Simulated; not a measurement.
# From density of states to photoemission: MgI₂

MgI₂, trigonal, space group P3̄m1 (No. 164); a = 4.140 Å and c = 6.880 Å. Computed with LDA (a plane-wave cutoff of 420 eV and 6 × 6 × 4 k-points); the density of states was taken on 12 × 12 × 8 k-points. Each shell's density of states is weighted with its atomic cross section and its angular factor (linearly polarised light, analyser at 30°) and broadened (Gaussian of 0.1 eV, Lorentzian of 0.05 eV growing by 0.05 eV per eV of depth).

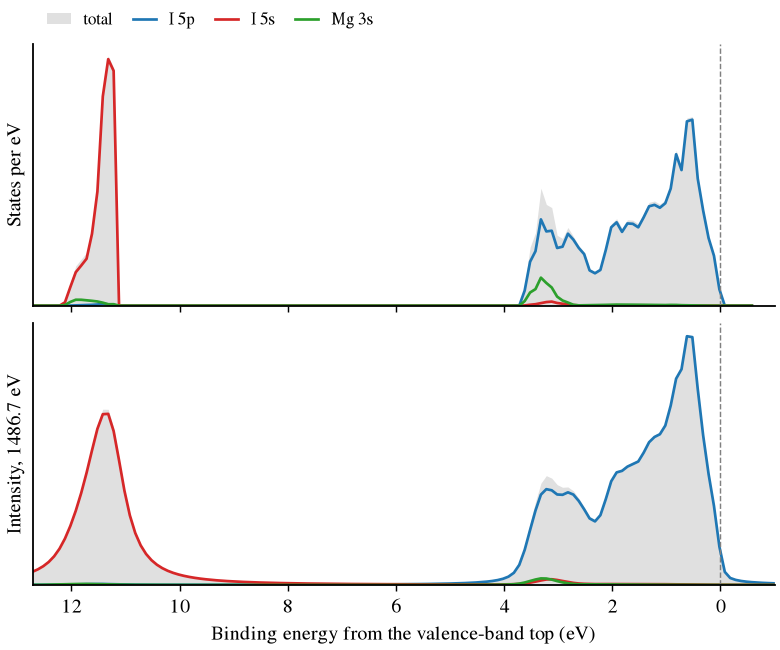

Of the intensity that the plotted states yield at 1486.7 eV no shell's share differs by more than 8 points from its share of the states, so the spectrum follows the density of states. In the plot the spectrum peaks at 0.6 eV (I 5p, 100 %), 3.2 eV (I 5p, 89 %) and 11.4 eV (I 5s, 99 %).

Kohn–Sham levels stand in for ionisation energies here, which is an approximation. The run has no spin–orbit coupling, which matters for I.

The run (SCF, bands and DOS, LDA, MgI2, 3 atoms, k-mesh 6×6×4, cutoff 420 eV, dense mesh 12×12×8) took 29 s on 2 threads of AMD EPYC 7R43 (Zen 3), shared host.
